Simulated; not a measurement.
Single-point calculation, with input and output: CsCrI3

CsCrI3 (P6₃/mmc, 10 atoms in the cell), computed with DFT, PBEsol, plane waves, PAW, spin-polarised.

The structure derives from a Materials Project entry. Some settings of this run were made unusual or wrong on purpose.

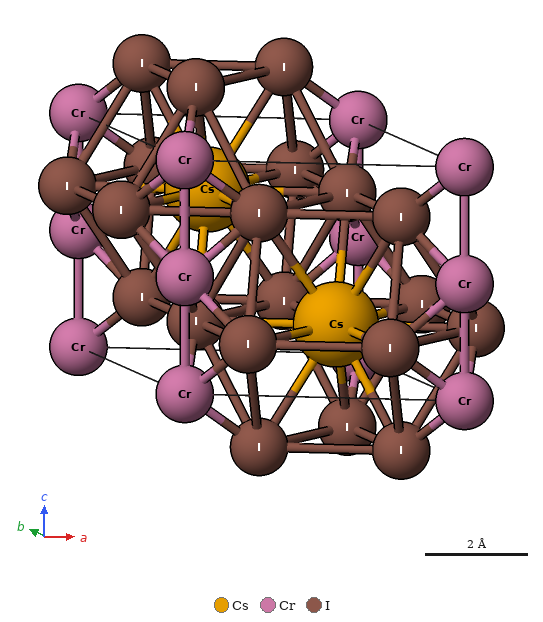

*The structure (ball-and-stick view of the cell of the calculation, seen slightly off an axis; bonded neighbours outside the cell are drawn too). An atom can appear more than once, as a periodic image.*

### Input file
```yaml
crystal:
  lattice:
    - [5.57845967, 0.0, 0.0]
    - [-2.78922984, 4.83108779, 0.0]
    - [0.0, 0.0, 4.69429906]
  atoms:
    - { symbol: Cs, position: [0.6666666667, 0.3333333333, 0.25] }
    - { symbol: Cs, position: [0.3333333333, 0.6666666667, 0.75] }
    - { symbol: Cr, position: [0.0, 0.0, 0.0], spin: 3.96 }
    - { symbol: Cr, position: [0.0, 0.0, 0.5], spin: 3.96 }
    - { symbol: I, position: [0.8359080432, 0.1640919568, 0.75] }
    - { symbol: I, position: [0.1640919568, 0.3281839135, 0.25] }
    - { symbol: I, position: [0.8359080432, 0.6718160865, 0.75] }
    - { symbol: I, position: [0.1640919568, 0.8359080432, 0.25] }
    - { symbol: I, position: [0.6718160865, 0.8359080432, 0.25] }
    - { symbol: I, position: [0.3281839135, 0.1640919568, 0.75] }
basis:
  ecutwfc: 420
kpoints:
  mp_grid: { grid: [6, 6, 6] }
hamiltonian:
  xc: pbesol
scf:
  occupations: { method: gaussian, width: 0.1 }
  max_iter: 75
output:
  forces: true
  eigenvalues: true
  stress: true
magnetization:
  spin_polarized: true
```

Run on 1 thread of Arm Neoverse V1, 24 GiB of memory available, shared host.

Launch command:
```bash
dft run input.yaml --threads 1 --pin off --max-ram 2560MiB --backend cpu --events-out ev --progress --plain --runs-dir out
```

### The program's output
```
Engine: dft, aarch64-unknown-linux-gnu
Pseudopotentials: kind: paw
Pseudopotential: Cs, paw, valence charge 9, recommended cutoff 420 eV (normal), Cs.paw
Pseudopotential: Cr, paw, valence charge 14, recommended cutoff 420 eV (normal), Cr.paw
Pseudopotential: I, paw, valence charge 17, recommended cutoff 420 eV (normal), I.paw
Functional definition: PBEsol
  exchange = pbesol_x
  correlation = pbesol_c
Crystal: 10 atoms, lattice volume = 126.511 Å³
Basis set: ecut = 420 eV, 2463 PW (Γ), exchange–correlation on 80×80×64 points (8 copies of the dense FFT grid, shifted against one another)
Bands: 94, of which v1, the nominal top of the filled ones, is band 74 counted from 1 (73 counted from 0)
Symmetry: 24 space group operations
Space group: P63/mmc (ITA 194), of the structure as read, at distance tolerance 5.0e-5 Å
Magnetic group: BNS 194.263 (UNI 1493), of the structure as read, at distance tolerance 5.0e-5 Å
k-points: 28 of 216
Non-local potential: Cs, projectors of the file, l = 0: 3, l = 1: 2, l = 2: 2, l = 3: 2
Non-local potential: Cr, projectors of the file, l = 0: 3, l = 1: 2, l = 2: 3, l = 3: 1
Non-local potential: I, projectors of the file, l = 0: 2, l = 1: 2, l = 2: 2, l = 3: 2
PAW form: soft (Blöchl's): semilocal exchange-correlation on the pseudo side does not see the compensation charge
PAW frozen core: Cs, regenerated for the run's functional, and the local potential with it (the file was generated under x = pbe(κ = 0.804, μ = 0.2195149727645171), c = pbe(β = 0.06672455060314922))
PAW frozen core: Cr, regenerated for the run's functional, and the local potential with it (the file was generated under x = pbe(κ = 0.804, μ = 0.2195149727645171), c = pbe(β = 0.06672455060314922))
PAW frozen core: I, regenerated for the run's functional, and the local potential with it (the file was generated under x = pbe(κ = 0.804, μ = 0.2195149727645171), c = pbe(β = 0.06672455060314922))
PAW one-centre angular grid: Cs, 194 points (default); XC on 64 Gauss nodes
PAW one-centre angular grid: Cr, 590 points (default); XC on 64 Gauss nodes
PAW one-centre angular grid: I, 590 points (default); XC on 64 Gauss nodes
Initial density: superposition of atomic densities (chi_scale 0.1, normalization cell, long waves kept (reshape's long-wave potential 0.00 eV rms))
Starting moments: Σ|m| = 7.92 μB on 2 of 10 sites
Initial wavefunctions: pseudopotential atomic-orbital guess
Functional: x = pbesol(κ = 0.804, μ = 0.12345679012345678), c = pbesol(β = 0.046)
SCF iter   1: F=—  HF=-62370.966758 eV  |F-HF|=—  |Δ(HF+E_count)|=         —  Δρ=1.39e-1 (↑1.20e-1 ↓1.39e-1)  dr2=5.80e0  dr2_m=1.84e1  M=0.670 μB ∫|m|=0.702 μB  β_m=0.30  ethr=3.10e-3  ⟨swp⟩=7.6  Hψ=23408  notcnv=0  defer=117
Mixer restart at iter 1: flushing history
preconditioner: auto → Kerker (q_TF=auto, 2.801 Å⁻¹)  [metal: Δε(μ)=0.004 eV  Ē_g=14.617 eV  σ=0.100 eV  W_gap=0.02  n_scr=46 (ndim 8)  ℏωp=28.0 eV  f_vac=0.000  D(μ)=6.97/eV (n_scr^D=70)]
spin=Collinear: Kerker preconditioning applied to the charge; magnetization (m = ρ↑ − ρ↓) channel mixes plain (no charge-response kernel on spin).
SCF iter   2: F=—  HF=-62374.358450 eV  |F-HF|=—  |Δ(HF+E_count)|=    3.39e0  Δρ=1.12e-1 (↑6.81e-2 ↓1.12e-1)  dr2=7.87e0  dr2_m=8.77e0  M=0.782 μB ∫|m|=0.798 μB  β_m=0.65  ethr=3.10e-3  ⟨swp⟩=2.0  Hψ=6469  notcnv=0  defer=741
SCF iter   3: F=—  HF=-62392.272629 eV  |F-HF|=—  |Δ(HF+E_count)|=    1.79e1  Δρ=2.55e-2 (↑2.55e-2 ↓2.34e-2)  dr2=2.70e0  dr2_m=3.77e-1  M=0.280 μB ∫|m|=0.288 μB  β_m=0.70  ethr=3.10e-3  ⟨swp⟩=3.8  Hψ=10792  notcnv=0  defer=738
SCF iter   4: F=—  HF=-62391.560864 eV  |F-HF|=—  |Δ(HF+E_count)|=   7.12e-1  Δρ=1.64e-2 (↑1.19e-2 ↓1.64e-2)  dr2=2.54e0  dr2_m=8.92e-3  M=0.092 μB ∫|m|=0.096 μB  β_m=0.70  ethr=1.82e-3  ⟨swp⟩=2.2  Hψ=8862  notcnv=0  defer=742
SCF iter   5: F=—  HF=-62390.785143 eV  |F-HF|=—  |Δ(HF+E_count)|=   7.76e-1  Δρ=1.53e-2 (↑8.68e-3 ↓1.53e-2)  dr2=6.70e-1  dr2_m=1.52e-2  M=-0.037 μB ∫|m|=0.040 μB  β_m=0.85  ethr=1.72e-3  ⟨swp⟩=3.0  Hψ=7257  notcnv=0  defer=742
SCF iter   6: F=—  HF=-62391.197788 eV  |F-HF|=—  |Δ(HF+E_count)|=   4.13e-1  Δρ=3.22e-3 (↑3.22e-3 ↓1.33e-3)  dr2=1.51e-2  dr2_m=1.88e-3  M=0.043 μB ∫|m|=0.046 μB  β_m=0.90  ethr=4.53e-4  ⟨swp⟩=2.4  Hψ=7741  notcnv=0  defer=732
SCF iter   7: F=—  HF=-62391.217721 eV  |F-HF|=—  |Δ(HF+E_count)|=   1.99e-2  Δρ=1.77e-3 (↑1.77e-3 ↓5.46e-4)  dr2=6.97e-3  dr2_m=5.74e-4  M=0.023 μB ∫|m|=0.024 μB  β_m=0.95  ethr=1.02e-5  ⟨swp⟩=2.0  Hψ=9517  notcnv=0  defer=732
SCF iter   8: F=—  HF=-62391.219932 eV  |F-HF|=—  |Δ(HF+E_count)|=   2.21e-3  Δρ=7.04e-4 (↑7.04e-4 ↓3.39e-4)  dr2=1.63e-3  dr2_m=4.69e-5  M=0.007 μB ∫|m|=0.008 μB  β_m=0.96  ethr=4.71e-6  ⟨swp⟩=2.0  Hψ=6136  notcnv=0  defer=732
SCF iter   9: F=—  HF=-62391.219875 eV  |F-HF|=—  |Δ(HF+E_count)|=   5.64e-5  Δρ=1.61e-4 (↑1.61e-4 ↓6.37e-5)  dr2=7.31e-5  dr2_m=3.59e-6  M=0.002 μB ∫|m|=0.003 μB  β_m=0.98  ethr=1.10e-6  ⟨swp⟩=2.0  Hψ=6339  notcnv=0  defer=732
SCF iter  10: F=—  HF=-62391.219869 eV  |F-HF|=—  |Δ(HF+E_count)|=   6.21e-6  Δρ=1.49e-5 (↑7.75e-6 ↓1.49e-5)  dr2=6.92e-7  dr2_m=4.29e-8  M=0.000 μB ∫|m|=0.000 μB  β_m=0.99  ethr=4.94e-8  ⟨swp⟩=2.0  Hψ=7342  notcnv=0  defer=732
SCF iter  11: F=—  HF=-62391.219869 eV  |F-HF|=—  |Δ(HF+E_count)|=   7.73e-8  Δρ=5.05e-6 (↑5.05e-6 ↓2.70e-6)  dr2=1.03e-7  dr2_m=2.91e-9  M=0.000 μB ∫|m|=0.000 μB  β_m=1.00  ethr=4.68e-10  ⟨swp⟩=2.9  Hψ=8154  notcnv=0  defer=732
SCF iter  12: F=—  HF=-62391.219869 eV  |F-HF|=—  |Δ(HF+E_count)|=   9.76e-9  Δρ=1.48e-6 (↑1.48e-6 ↓7.32e-7)  dr2=1.04e-8  dr2_m=2.57e-10  M=0.000 μB ∫|m|=0.000 μB  β_m=1.00  ethr=6.98e-11  ⟨swp⟩=2.0  Hψ=6527  notcnv=0  defer=732
SCF iter  13: F=-62391.219869 eV  HF=-62391.219869 eV  |F-HF|=4.18e-9  |Δ(HF+E_count)|=  1.67e-10  Δρ=7.46e-7 (↑7.46e-7 ↓7.02e-7)  dr2=4.37e-9  dr2_m=1.22e-12  M=0.000 μB ∫|m|=0.000 μB  ethr=7.02e-12  ⟨swp⟩=10.1  Hψ=23611  notcnv=0
SCF 1 converged in 13 iterations: F = -62391.219869 eV  dr2 = 4.37e-9
  greatest PAW one-centre occupation: 1.008 electrons in one spin orbital (limit 2), on the Cr atom at site 3 (counted from 0), in its partial waves of l = 1
```

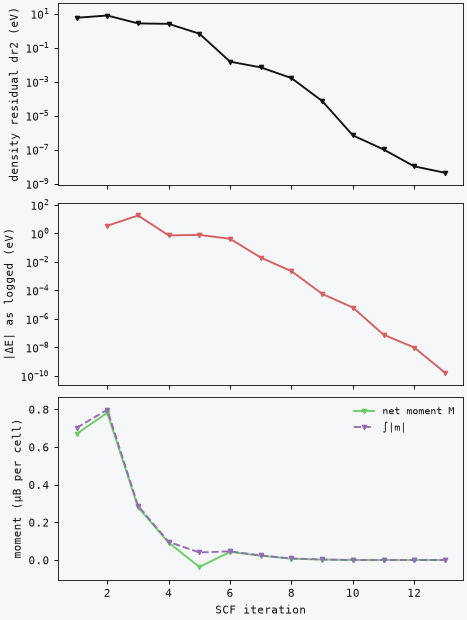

*Convergence of the self-consistent field: density residual dr2, size of the energy change and magnetic moment against the SCF iteration.*

The residual falls almost steadily, with no more than small rises. The net moment goes from 0.7 to 0.0 μB per cell, and ∫|m| falls to zero.

```
WARN: the starting moments were not kept: the SCF closed with an absolute magnetisation of 3.6e-6 μB, where they sum to 7.92 μB in size (2 sites). That is at most 0.1 of that sum. Measured as dr2_m measures the in/out step, that magnetisation stands 1.2e-12 eV from none, at or under the dr2_threshold of 1.0e-7 eV: it is no larger than a step whose dr2_m would equal this threshold. The system may hold no moment; this SCF shows only that its start led to no more than that. To try another start: raise the starting moments (crystal.atoms[].spin, magnetization.per_species, magnetization.initial_magnetization, or on a non-collinear deck that types none of these the spinor_matrix: blocks that start its atoms; where the total moment is fixed, keep their sum and leave initial_magnetization as it is; typed ones take the place of any that the run laid by itself, positive ones on a crystal's lanthanoids without a Hubbard term where scf.initial_density.shell_occupations: [] is typed) or, if the notice of its spin-set hold's release reads "site moments contracting" or "site moments show no strong build", lengthen the hold (scf.mixing.spin_hold: { on: { confirm: 4 } }). Each may lead to a state that holds a moment. A second SCF, from the converged charge density, with the starting moments and any scf.initial_density.shell_occupations laid on it anew, would have followed, and was not run: the deck does not ask for one (magnetization.retry_lost_moments is false, the default). To let it run, set magnetization.retry_lost_moments: true and run the deck again, where that key's refused combinations let it; where memory then withholds it, that run's warning says so.
SCF converged after 13 iterations
Magnetization: 0.0000 μB (74.0000 up, 74.0000 down)
Absolute magnetization: 0.0000 μB (∫|ρ↑−ρ↓|, with the PAW one-centre terms)
Spin contamination: 0.0000 ħ² per cell (⟨S²⟩ above its minimum at these occupations)
Per-site moments (μB) at R_I (Å): [(1.297860845725021e-7, 1.1506030694120888), (1.2978608453179898e-7, 1.1506030694120892), (5.824950976071489e-7, 0.8136860610060316), (5.824950976116556e-7, 0.8136860610060316), (5.11861334830087e-8, 0.8136860610060318), (5.118613345262498e-8, 0.8136860610060317), (5.118613339920526e-8, 0.8136860610060316), (5.118613341154722e-8, 0.8136860610060316), (5.1186133361228866e-8, 0.8136860610060318), (5.118613330849181e-8, 0.8136860610060317)]
Free energy (F): -62391.219869 eV
Harris-Foulkes:  -62391.219869 eV  (|F-HF|=4.18e-9)
Internal energy: -62391.182980 eV  (E = F + TS)
E sigma→0 (E₀):  -62391.201425 eV
Entropy (-TS):   -0.036889 eV (-3.689 meV/atom)
Fermi energy:    28.918650 eV
--- Per-component energies (eV) ---
  E_band       = -80.404237
  E_kinetic    = 2411.347077
  E_local      = -11431.843293  (includes V_loc(G=0)·N_el)
  E_nonlocal   = -236.652841
  E_hartree    = 6894.603231
  E_xc         = -1492.535203
  E_vxc        = -1518.942060  (∫ρ·V_xc dr)
  E_paw        = -40771.200469  (= ΣΔE_a)
  E_vpaw       = -3093.527028  (= ΣTr[D̂ρ^β])
  E_aug_tail   = 0.001056  (compensation charges beyond the density's cutoff)
  E_ewald      = -17767.983710
  E_core_change = 3.081172  (= ΣΔE_core)
  E_smearing   = -0.036889  (= −TS)
  E_closure    = -0.000000  (closes the sum)
  Σ components = -62391.219869   (vs F -62391.219869, Δ=0.00e0)
--- Forces (eV/Å), atoms counted from 1 ---
  atom   1  Cs     0.00000000     0.00000000     0.00000000
  atom   2  Cs    -0.00000000    -0.00000000    -0.00000000
  atom   3  Cr     0.00000000    -0.00000000    -0.00000000
  atom   4  Cr     0.00000000    -0.00000000     0.00000000
  atom   5  I    -18.57693101    10.72539611     0.00000000
  atom   6  I     -0.00000001    21.45079223     0.00000000
  atom   7  I      0.00000001   -21.45079223    -0.00000000
  atom   8  I     18.57693101   -10.72539611    -0.00000000
  atom   9  I    -18.57693100   -10.72539613    -0.00000000
  atom  10  I     18.57693100    10.72539613     0.00000000
  max |Σ_I F_I| component: 1.24e-14 eV/Å
--- Stress (GPa, compression-positive) ---
      285.022343       0.000000      -0.000000
        0.000000     285.022343       0.000000
       -0.000000       0.000000     289.860395
  P = ⅓ Tr σ = 286.6350 GPa (2866.350 kbar)
--- Band table (eV; the first three rows and the last of 56) ---
  k-point 0 ↑: bands = ["-42.5692", "-42.3555", "-19.5423", "-19.4806", "-19.4806", "-19.3501", "-19.1165", "-19.1165", "-19.0997", "-19.0544", "-19.0544", "-19.0230", "-19.0230", "-19.0020", "-18.9101", "-18.9101", "-18.8874", "-18.8874", "-18.8810", "-18.8810", "-18.8778", "-18.8647", "-18.8592", "-18.8592", "-18.8202", "-18.8071", "-18.8071", "-18.7794", "-18.7794", "-18.7695", "-18.7581", "-18.7277", "-15.2329", "-14.4857", "-14.4857", "-13.8652", "-13.8652", "-13.7716", "3.5413", "5.4856", "10.0447", "11.8134", "11.8134", "12.0236", "12.0704", "12.0704", "14.0672", "14.6966", "14.6966", "16.9053", "17.3127", "17.3127", "17.5002", "19.6710", "20.7561", "20.7561", "21.0542", "21.0542", "21.5539", "22.6779", "22.6779", "22.6807", "23.5906", "23.5906", "24.2303", "24.2303", "24.3901", "26.8068", "26.8068", "28.0357", "28.0357", "28.5974", "28.5974", "29.3044", "30.2353", "31.0844", "31.0844", "31.3962", "31.4052", "32.5009", "32.5009", "33.5142", "35.0324", "35.0324", "35.6886", "35.6886", "36.1093", "36.1617", "36.1617", "36.2041", "36.4952", "36.4952", "36.6214", "37.0642"]
  k-point 1 ↑: bands = ["-42.5551", "-42.3701", "-19.5352", "-19.4633", "-19.4633", "-19.3746", "-19.1663", "-19.1663", "-19.0771", "-19.0301", "-19.0301", "-19.0226", "-19.0226", "-18.9968", "-18.9145", "-18.9145", "-18.8881", "-18.8881", "-18.8857", "-18.8857", "-18.8763", "-18.8560", "-18.8362", "-18.8362", "-18.8257", "-18.8204", "-18.8204", "-18.7738", "-18.7738", "-18.7702", "-18.7584", "-18.7356", "-15.1462", "-14.4435", "-14.4435", "-13.9064", "-13.9064", "-13.8812", "3.6862", "5.4120", "10.0462", "11.1066", "11.9291", "11.9291", "12.2258", "12.2258", "14.4919", "14.4919", "15.4861", "15.9532", "16.5903", "16.5903", "18.7248", "18.9337", "20.8512", "20.8512", "21.7154", "21.7154", "22.3127", "22.7576", "22.7576", "22.9129", "23.3802", "23.3802", "24.6017", "24.7498", "24.7498", "26.9137", "26.9137", "27.9462", "27.9462", "28.6753", "28.6880", "28.6880", "28.6979", "30.8700", "31.4414", "31.4414", "31.7028", "32.2317", "32.2317", "33.5672", "34.0295", "34.0295", "34.7954", "35.5652", "35.5652", "35.8109", "36.1328", "36.5124", "36.5124", "37.0408", "37.1708", "37.1708"]
  k-point 2 ↑: bands = ["-42.5165", "-42.4097", "-19.5131", "-19.4253", "-19.4139", "-19.4139", "-19.2513", "-19.2513", "-19.0335", "-19.0212", "-19.0212", "-19.0171", "-19.0171", "-18.9900", "-18.9033", "-18.9033", "-18.8896", "-18.8896", "-18.8882", "-18.8882", "-18.8708", "-18.8456", "-18.8456", "-18.8403", "-18.8326", "-18.8043", "-18.8043", "-18.7764", "-18.7717", "-18.7717", "-18.7590", "-18.7525", "-14.9013", "-14.3289", "-14.3289", "-14.1715", "-14.0190", "-14.0190", "4.0881", "5.1352", "9.9935", "10.2218", "12.2494", "12.2494", "12.5916", "12.5916", "14.1090", "14.1090", "15.3322", "15.3322", "15.5385", "16.8660", "18.4400", "20.7168", "21.2391", "21.2391", "22.5858", "22.5858", "22.7642", "22.7642", "22.8018", "22.8958", "22.8958", "22.9850", "25.2230", "25.9249", "25.9249", "26.6923", "27.1346", "27.1346", "27.4530", "28.3503", "28.3503", "28.9732", "28.9732", "29.3998", "31.5481", "31.5481", "31.9643", "31.9643", "32.1873", "33.4729", "33.6914", "33.6914", "33.9268", "33.9268", "33.9625", "34.5341", "34.6474", "34.6474", "35.2634", "35.5860", "35.5860", "37.0931"]
  k-point 27 ↓: bands = ["-42.4634", "-42.4634", "-19.4418", "-19.4418", "-19.3534", "-19.3534", "-19.3364", "-19.3364", "-19.0322", "-19.0322", "-18.9846", "-18.9846", "-18.9651", "-18.9651", "-18.9166", "-18.9166", "-18.8933", "-18.8933", "-18.8827", "-18.8827", "-18.8591", "-18.8591", "-18.8489", "-18.8489", "-18.8256", "-18.8256", "-18.7987", "-18.7987", "-18.7890", "-18.7890", "-18.7785", "-18.7785", "-14.5435", "-14.5435", "-14.1768", "-14.1768", "-14.1738", "-14.1738", "4.9550", "4.9550", "9.6134", "9.6134", "9.7922", "9.7922", "12.8890", "12.8890", "15.9235", "15.9235", "17.7471", "17.7471", "18.4613", "18.4613", "19.4083", "19.4083", "21.0076", "21.0076", "21.3497", "21.3497", "21.8690", "21.8690", "21.8903", "21.8903", "23.0693", "23.0693", "24.5189", "24.5189", "24.8638", "24.8638", "25.3858", "25.3858", "28.0700", "28.0700", "28.4403", "28.4403", "28.9393", "28.9393", "29.7075", "29.7075", "32.2994", "32.2994", "33.9371", "33.9371", "34.5195", "34.5195", "34.7338", "34.7338", "34.9423", "34.9423", "36.5179", "36.5179", "37.5378", "37.5378", "37.8560", "37.8560"]
```

### What the run reported

| quantity | value |
| --- | --- |
| outcome | converged |
| space group (tolerance 0.01 Å) | P6₃/mmc (194) |
| electrons treated | 148 |
| free energy | −62391.2199 eV |
| Fermi energy | 28.919 eV |
| gap on the k-point mesh | none (metallic) |
| net moment of the cell | 0.00 μB |
| integrated absolute moment | 0.00 μB |
| pressure | 286.64 GPa |
| largest force (length of the vector) | 21.451 eV/Å |
| wall time | 92 s |
| peak memory | 0.8 GiB |

### Diagnosis

A setting was made wrong on purpose: a lattice far too small (`crystal.lattice`). The atoms are squeezed together and the pressure is enormous. The program still converged, but the numbers can't be taken as results for the intended system. The program warns: some starting moments were not kept.
